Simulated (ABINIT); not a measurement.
# Infrared spectrum of LiCl from first principles

LiCl (space group Fm3̄m, No. 225), with a = 4.965 Å. Zone-centre modes computed with LDA in ABINIT (a plane-wave cutoff of 898 eV and 6 × 6 × 6 k-points), at the computed lattice constants. Each line is drawn with a width of 6 cm⁻¹, chosen for the plot; the lines are those of transverse modes, and the longitudinal ones of polar modes lie higher.

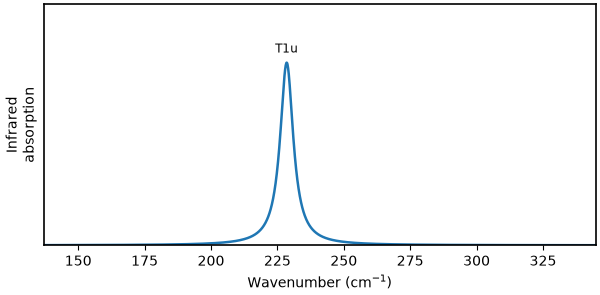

With two atoms in the primitive cell there are 3 optical modes. The two transverse ones lie at 228.5 cm⁻¹; the longitudinal one is lifted by its electric field. The vibrations raise the dielectric constant from 3.19 (electrons alone) to 10.40. By the Lyddane–Sachs–Teller relation the longitudinal partner of the single infrared mode then lies at 413 cm⁻¹.

Wall times in the study that this comes from, which may hold more runs than are used here (ABINIT, LDA, LiCl, 2 atoms, k-mesh 6×6×6, cutoff 33 Ha), on shared hosts:

| run | hardware | wall time |
| --- | --- | --- |
| single point | 2 MPI ranks of Intel Xeon 6975P-C (Granite Rapids) | 3.9 s |
| zone-centre linear response | 2 MPI ranks of Intel Xeon 6975P-C (Granite Rapids) | 2.5 min |
| zone-centre analysis | 1 thread of Intel Xeon 6975P-C (Granite Rapids) | 0.68 s |

Each time is that of one step. Some steps read the files of earlier runs, which need not all be listed here.
